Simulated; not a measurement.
# CHAl (triplet): correlated methods under varied settings at angle C2–Al1–H3 = 103.5°

What do other methods and options give for CHAl (triplet) at this geometry, and how long do they take?

The runs use an electronic-structure code, Gaussian basis; the settings change from run to run.

15 further runs of the same task are left out: 14 that didn't finish, 1 set aside as unsound or not needed.

### Step 1. The system

The geometry derives from a PBE0/def2-TZVP stationary point (not a proven minimum). One angle is set to the value named; bond lengths are kept.

3 atoms, charge 0, spin multiplicity 3.

Atoms are counted from 1 here; the program's logs count them from 0.

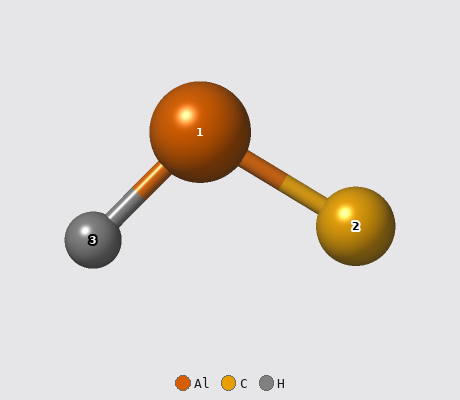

The geometry (aluminium orange, carbon amber, hydrogen grey); atoms are numbered from 1 in the order of the file.

Coordinates:

```xyz
3
charge 0, multiplicity 3
Al   -0.3812    0.0000    0.4202
C     0.8051    0.0000   -1.0847
H     0.6099    0.0000    1.6774
```

### Step 2. BCCD on ROHF/6-31G

Contents of in.yaml:

```yaml
crystal:
  periodic: [false, false, false]
  atoms:
    - {symbol: Al, position_ang: [-0.381182, 0.000000, 0.420168]}
    - {symbol: C, position_ang: [0.805125, 0.000000, -1.084656]}
    - {symbol: H, position_ang: [0.609925, 0.000000, 1.677382]}
basis:
  gaussian: {orbitals: 6-31G, fitting: {mean_field: def2-universal-jkfit}}
magnetization: {spin_polarized: false, initial_magnetization: 2}
correlation: {method: bccd, electrons: outside_noble_gas}
scf: {omitted_lower_state_checks: [cluster_reference]}
```

On the command line:

```bash
$ dft run in.yaml --threads 1 --pin off --events-out ev --progress --plain --max-ram 2393MiB
```

The program printed, shortened:

```text
Functional definition: HF
  name "HF"
  cite "Fock, Z. Phys. 61, 126 (1930) doi:10.1007/BF01340294"
  parent pbe
[...]
221 factors; integrals over basis functions are off by at most 1.0e-1 eV
[...]
mean field -7622.25446931 eV, -280.1126851974 hartree, gradient 1.9e-6 eV, S^2 2.000000; 12 other end points of the search recorded, 0 dependent functions left out
6 core orbitals not correlated: weight in the atoms' cores, before any rotation towards them, 1.000 or more for the frozen orbitals, at most 0.000 for the correlated occupied ones
reference -7622.25446931 eV, -280.1126851974 hartree; 5, 3 occupied and 13, 15 virtual orbitals, 221 factors
second order -2.47847212 eV of doubles, -0.03595310 eV of singles
cycle   1  -3.06178051 eV  change   -5.5e-1 eV  update   1.2e-1
[...]
cycle  22  -3.62190542 eV  change   -4.3e-6 eV  update   4.4e-6
WARN: the results are in doubt because among natural orbitals full CI differs from the method by -0.135 eV
Total energy: -7625.87637473 eV, -280.2457877666 hartree
In doubt: among natural orbitals full CI differs from the method by -0.135 eV
Checks for a lower state left out: cluster_reference
```

It took 0.48 s on 1 thread of AMD EPYC 9R45, shared host.

From the report: correlation -3.6219 eV; largest double amplitude 0.17. The program marks this result as in doubt; its last lines say why.

### Step 3. CISD/def2-TZVP

Contents of in.yaml:

```yaml
crystal:
  periodic: [false, false, false]
  atoms:
    - {symbol: Al, position_ang: [-0.381182, 0.000000, 0.420168]}
    - {symbol: C, position_ang: [0.805125, 0.000000, -1.084656]}
    - {symbol: H, position_ang: [0.609925, 0.000000, 1.677382]}
basis:
  gaussian: {orbitals: def2-TZVP}
magnetization: {spin_polarized: false, initial_magnetization: 2}
correlation: {active_space: {ras: {orbitals: [3, 2, 63], electrons: 8, max_holes: 2, max_particles: 2}, fixed_orbitals: true}}
scf: {lower_state_search: light}
```

The command is unchanged.

The program printed:

```text
Functional definition: HF
  name "HF"
  cite "Fock, Z. Phys. 61, 126 (1930) doi:10.1007/BF01340294"
  parent pbe
  exchange = exact_x
  correlation = 0
475 factors; integrals over basis functions are off by at most 1.3e-3 eV
mean field evaluation 1: about -7622.3891 eV, gradient 1.4e1 eV
mean field evaluation 2: about -7622.3964 eV, gradient 1.4e1 eV
mean field evaluation 4: about -7623.5871 eV, gradient 4.2e0 eV
mean field evaluation 8: about -7623.8188 eV, gradient 5.3e-1 eV
mean field evaluation 16: about -7623.8262 eV, gradient 2.5e-6 eV
mean field evaluation 32: about -7623.6684 eV, gradient 1.9e-1 eV
mean field evaluation 64: about -7623.0887 eV, gradient 5.2e-1 eV
mean field evaluation 96: about -7620.7413 eV, gradient 5.9e0 eV
mean field evaluation 128: about -7622.3907 eV, gradient 1.4e1 eV
mean field -7623.82620622 eV, -280.1704454636 hartree, gradient 2.5e-6 eV, S^2 2.000000; 15 other end points of the search recorded, 0 dependent functions left out
reference -7623.82620622 eV, -280.1704454636 hartree; 11, 9 occupied and 63, 65 virtual orbitals, 475 factors
state -7629.20840366 eV, -280.3682375714 hartree
Total energy: -7629.20840366 eV, -280.3682375714 hartree
```

It took 5.5 s on 1 thread of AMD EPYC 9R45, shared host.

From the report: 167,336 determinants.

### Step 4. HF/6-31G

Contents of in.yaml:

```yaml
crystal:
  periodic: [false, false, false]
  atoms:
    - {symbol: Al, position_ang: [-0.381182, 0.000000, 0.420168]}
    - {symbol: C, position_ang: [0.805125, 0.000000, -1.084656]}
    - {symbol: H, position_ang: [0.609925, 0.000000, 1.677382]}
basis:
  gaussian: {orbitals: 6-31G}
magnetization: {spin_polarized: false, initial_magnetization: 2}
hamiltonian: {xc: hf}
output: {forces: true, orbitals: {seedname: orbitals}}
```

Same command.

The program printed, shortened:

```text
Functional definition: HF
  name "HF"
  cite "Fock, Z. Phys. 61, 126 (1930) doi:10.1007/BF01340294"
  parent pbe
[...]
297 factors; integrals over basis functions are off by at most 1.5e-4 eV
[...]
mean field -7622.25478105 eV, -280.1126966536 hartree, gradient 2.8e-5 eV, S^2 2.000000; 1 other end points of the search recorded, 0 dependent functions left out
[...]
reference -7622.25478105 eV, -280.1126966536 hartree; 11, 9 occupied and 13, 15 virtual orbitals, 297 factors
Total energy: -7622.25478105 eV, -280.1126966536 hartree
Atom 0 at    -0.381182     0.000000     0.420168 Å, force    -0.461242     0.000000     0.809495 eV/Å
Atom 1 at     0.805125     0.000000    -1.084656 Å, force     0.591644     0.000000    -1.290797 eV/Å
Atom 2 at     0.609925     0.000000     1.677382 Å, force    -0.130401    -0.000000     0.481302 eV/Å
Dipole moment:    -0.241398     0.000000     0.234548 e Å
```

It took 0.21 s on 1 thread of AMD EPYC 9R45, shared host.

### Step 5. CASSCF(4,7)/STO-3G

Changes to in.yaml since step 4:

```diff
@@ -7,5 +7,4 @@
 basis:
-  gaussian: {orbitals: 6-31G}
+  gaussian: {orbitals: STO-3G, point_charges: [{charge: 1.00, position_ang: [5.536, -0.493, -0.264]}]}
 magnetization: {spin_polarized: false, initial_magnetization: 2}
-hamiltonian: {xc: hf}
-output: {forces: true, orbitals: {seedname: orbitals}}
+correlation: {active_space: {window: {electrons: 4, orbitals: 7}}}
```

The command is unchanged.

The program printed:

```text
Functional definition: HF
  name "HF"
  cite "Fock, Z. Phys. 61, 126 (1930) doi:10.1007/BF01340294"
  parent pbe
  exchange = exact_x
  correlation = 0
169 factors; integrals over basis functions are off by at most 1.9e-5 eV
mean field evaluation 1: about -7528.4645 eV, gradient 1.8e1 eV
mean field evaluation 2: about -7528.4731 eV, gradient 1.8e1 eV
mean field evaluation 4: about -7530.2198 eV, gradient 3.3e0 eV
mean field evaluation 8: about -7530.5676 eV, gradient 3.1e-1 eV
mean field evaluation 16: about -7529.5622 eV, gradient 4.4e0 eV
mean field evaluation 32: about -7530.3258 eV, gradient 5.2e-6 eV
mean field -7530.57263910 eV, -276.7434400815 hartree, gradient 1.8e-6 eV, S^2 2.000000; 6 other end points of the search recorded, 0 dependent functions left out
reference -7530.57263910 eV, -276.7434400815 hartree; 11, 9 occupied and 4, 6 virtual orbitals, 169 factors
state -7532.60804004 eV, -276.8182396864 hartree
Total energy: -7532.60804004 eV, -276.8182396864 hartree
```

Wall time 0.21 s (1 thread of AMD EPYC 9R45, shared host).

From the report: 441 determinants; active occupations 1.66, 0.99, 0.99, 0.33, 0.01, 0.00, 0.00.

### Step 6. MRCISD+Q(2,4)/6-31G

Contents of in.yaml:

```yaml
crystal:
  periodic: [false, false, false]
  atoms:
    - {symbol: Al, position_ang: [-0.381182, 0.000000, 0.420168]}
    - {symbol: C, position_ang: [0.805125, 0.000000, -1.084656]}
    - {symbol: H, position_ang: [0.609925, 0.000000, 1.677382]}
basis:
  gaussian: {orbitals: 6-31G}
magnetization: {spin_polarized: false, initial_magnetization: 2}
correlation: {method: fic_mrcisd_q, electrons: outside_noble_gas, active_space: {window: {electrons: 2, orbitals: 4}}}
```

The command is unchanged.

The program printed:

```text
Functional definition: HF
  name "HF"
  cite "Fock, Z. Phys. 61, 126 (1930) doi:10.1007/BF01340294"
  parent pbe
  exchange = exact_x
  correlation = 0
297 factors; integrals over basis functions are off by at most 1.5e-4 eV
mean field evaluation 1: about -7621.1687 eV, gradient 9.5e0 eV
mean field evaluation 2: about -7621.1713 eV, gradient 9.5e0 eV
mean field evaluation 4: about -7622.0235 eV, gradient 3.5e0 eV
mean field evaluation 8: about -7622.2548 eV, gradient 1.3e-1 eV
mean field evaluation 16: about -7614.6216 eV, gradient 1.9e1 eV
mean field evaluation 32: about -7621.9285 eV, gradient 7.9e-3 eV
mean field evaluation 64: about -7621.5481 eV, gradient 3.4e0 eV
mean field evaluation 96: about -7621.9192 eV, gradient 4.0e-1 eV
mean field -7622.25478105 eV, -280.1126966536 hartree, gradient 1.7e-6 eV, S^2 2.000000; 12 other end points of the search recorded, 0 dependent functions left out
reference -7622.25478105 eV, -280.1126966536 hartree; 11, 9 occupied and 13, 15 virtual orbitals, 297 factors
state -7622.37728246 eV, -280.1171984976 hartree
contracted CI cycle   1: correlation 0.00000000 eV, 0.0000000000 hartree, residual 1.03e1 eV
contracted CI cycle   2: correlation -2.61864084 eV, -0.0962332759 hartree, residual 3.39e0 eV
contracted CI cycle   3: correlation -3.02012678 eV, -0.1109876122 hartree, residual 1.67e0 eV
contracted CI cycle   4: correlation -3.13333851 eV, -0.1151480665 hartree, residual 8.33e-1 eV
contracted CI cycle   5: correlation -3.16003410 eV, -0.1161291113 hartree, residual 4.16e-1 eV
contracted CI cycle   6: correlation -3.16658779 eV, -0.1163699550 hartree, residual 2.12e-1 eV
contracted CI cycle   7: correlation -3.16818928 eV, -0.1164288087 hartree, residual 1.10e-1 eV
contracted CI cycle   8: correlation -3.16857938 eV, -0.1164431443 hartree, residual 5.23e-2 eV
contracted CI cycle   9: correlation -3.16866419 eV, -0.1164462613 hartree, residual 2.40e-2 eV
contracted CI cycle  10: correlation -3.16868390 eV, -0.1164469855 hartree, residual 1.04e-2 eV
contracted CI cycle  11: correlation -3.16868755 eV, -0.1164471195 hartree, residual 4.69e-3 eV
contracted CI cycle  12: correlation -3.16868823 eV, -0.1164471448 hartree, residual 2.25e-3 eV
contracted CI cycle  13: correlation -3.16868838 eV, -0.1164471503 hartree, residual 1.00e-3 eV
state -7622.37728246 eV, -280.1171984976 hartree; corrected -7626.16747227 eV, -280.2564854038 hartree
state -7622.06433026 eV, -280.1056977162 hartree
contracted CI cycle   1: correlation 0.00000000 eV, 0.0000000000 hartree, residual 1.03e1 eV
contracted CI cycle   2: correlation -2.41103903 eV, -0.0886040500 hartree, residual 2.82e0 eV
contracted CI cycle   3: correlation -2.68744824 eV, -0.0987619012 hartree, residual 1.38e0 eV
contracted CI cycle   4: correlation -2.77194888 eV, -0.1018672423 hartree, residual 8.77e-1 eV
contracted CI cycle   5: correlation -2.81406834 eV, -0.1034151040 hartree, residual 7.09e-1 eV
contracted CI cycle   6: correlation -2.83690003 eV, -0.1042541533 hartree, residual 4.62e-1 eV
contracted CI cycle   7: correlation -2.84405882 eV, -0.1045172338 hartree, residual 2.30e-1 eV
contracted CI cycle   8: correlation -2.84571196 eV, -0.1045779856 hartree, residual 1.06e-1 eV
contracted CI cycle   9: correlation -2.84604461 eV, -0.1045902102 hartree, residual 4.97e-2 eV
contracted CI cycle  10: correlation -2.84612417 eV, -0.1045931342 hartree, residual 2.31e-2 eV
contracted CI cycle  11: correlation -2.84614427 eV, -0.1045938726 hartree, residual 1.21e-2 eV
contracted CI cycle  12: correlation -2.84614980 eV, -0.1045940761 hartree, residual 6.16e-3 eV
contracted CI cycle  13: correlation -2.84615119 eV, -0.1045941271 hartree, residual 2.96e-3 eV
contracted CI cycle  14: correlation -2.84615155 eV, -0.1045941403 hartree, residual 1.65e-3 eV
contracted CI cycle  15: correlation -2.84615167 eV, -0.1045941446 hartree, residual 9.43e-4 eV
contracted CI cycle  16: correlation -2.84615171 eV, -0.1045941461 hartree, residual 5.37e-4 eV
contracted CI cycle  17: correlation -2.84615172 eV, -0.1045941465 hartree, residual 2.96e-4 eV
contracted CI cycle  18: correlation -2.84615172 eV, -0.1045941466 hartree, residual 1.56e-4 eV
state -7622.06433026 eV, -280.1056977162 hartree; corrected -7625.54004653 eV, -280.2334279333 hartree
state -7622.37728246 eV, -280.1171984976 hartree; corrected -7626.16747227 eV, -280.2564854038 hartree
Total energy: -7626.16747227 eV, -280.2564854038 hartree
```

Run time: 0.75 s. Hardware: 1 thread of AMD EPYC 9R45, shared host.

From the report: 8 determinants; active occupations 1.00, 1.00, 0.00, 0.00.

[end of part 1 of 2]
